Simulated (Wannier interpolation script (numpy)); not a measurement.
# Spin Hall conductivity of AlRu as the cell is strained

AlRu, cubic, space group Pm3̄m (No. 221), with a = 2.992 Å. Bands with spin–orbit coupling from PBE in Quantum ESPRESSO were turned into Wannier functions on 5 × 5 × 5 k-points and interpolated to 105 × 105 × 105 for the sum, with Fermi occupations at 300 K. σ^z_xy is the flow along x of spin along z, driven by a field along y. Values are in (ħ/e) S/cm and double in the other common unit, ħ/2e. The other runs stretch or squeeze this cell along z and keep its volume.

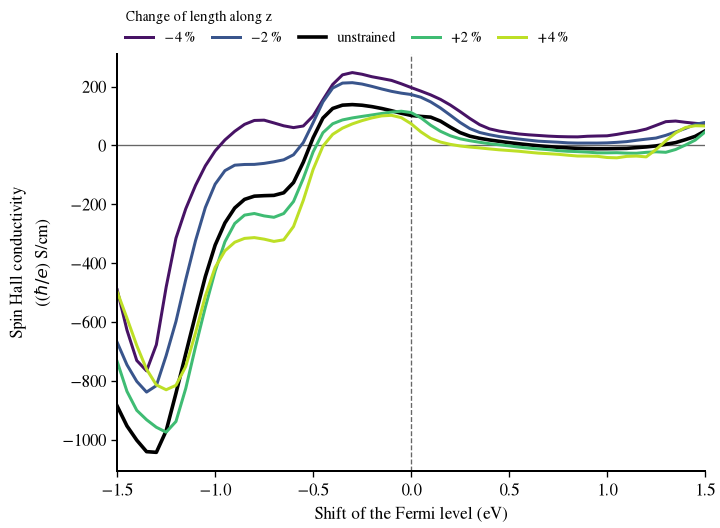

| change of length along z | spin Hall conductivity σ^z_xy at the Fermi level ((ħ/e) S/cm) |
| --- | --- |
| −4 % | 197 |
| −2 % | 173 |
| unstrained | 102 |
| +2 % | 112 |
| +4 % | 74 |

At the Fermi level the spin Hall conductivity σ^z_xy goes from 197 to 74 (ħ/e) S/cm from the first run of the table to the last, though not steadily. Each curve has its own Fermi level as zero. The sums over the strained cells run over 85 × 85 × 85 points. The sum holds the intrinsic contribution only, without scattering.

Values given without a source come from calculations.

Measured cost of this study's runs, whether or not they are used above (PBE, spin-orbit, AlRu, 2 atoms, cutoff 966 eV), on shared hosts:

| program | run | k-mesh | hardware | runs | wall time |
| --- | --- | --- | --- | --- | --- |
| Quantum ESPRESSO's pw.x | SCF | 7×7×7 | 4 MPI ranks of Arm Neoverse V1 | 5 | 7.5 to 17 s each |
| Quantum ESPRESSO's pw.x | states at fixed density | 5×5×5 | 4 MPI ranks of Arm Neoverse V1 | 5 | 87 to 98 s each |
| Wannier interpolation script | sums over meshes up to 105×105×105 | 5×5×5 | 4 threads of Arm Neoverse V1 | 1 | 37 s |
| Wannier interpolation script | sums over meshes up to 85×85×85 | 5×5×5 | 4 threads of Arm Neoverse V1 | 4 | 33 to 34 s each |

Each time is that of one step. Some steps read the files of earlier runs, which need not all be listed here.
